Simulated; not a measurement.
# TiC: which phonons feel the volume

TiC (space group Fm3̄m, No. 225), with a = 4.293 Å. Phonons computed with PBEsol by density-functional perturbation theory on 4 × 4 × 4 wavevectors (a plane-wave cutoff of 420 eV and 16 × 16 × 16 k-points).

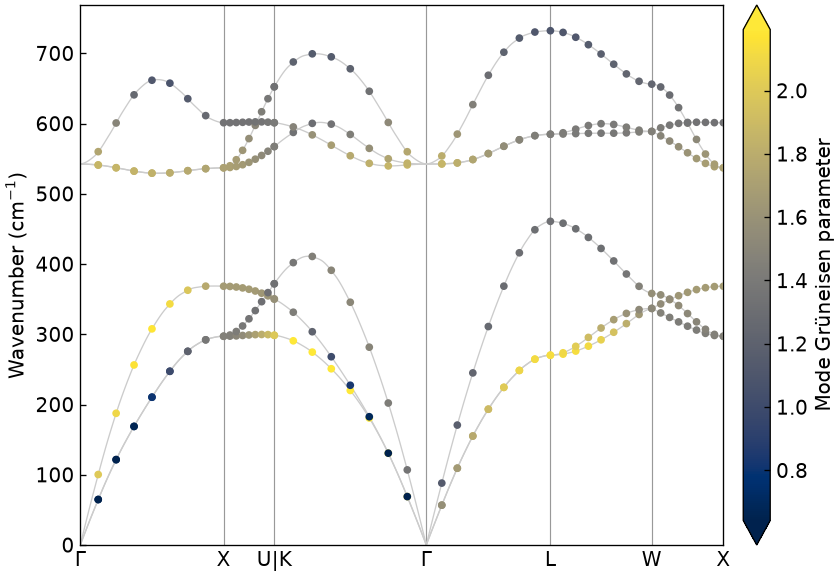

The Grüneisen parameter of a mode, −d ln ω / d ln V, tells how its frequency responds to a change of volume; here it comes from phonons at 98.5 and 101.5 % of the volume. Apart from Γ itself it runs on this path from 0.54 (between Γ and X, about 12 % of the way from Γ, 64.7 cm⁻¹) to 2.48 (between K and Γ, about 37 % of the way from K, 251 cm⁻¹). All the modes shown soften when the crystal expands.

The run (DFPT phonons, PBEsol, TiC, 2 atoms, k-mesh 16×16×16, cutoff 420 eV, q-mesh 4×4×4) took 2 min on 8 threads of Arm Neoverse V1, shared host.
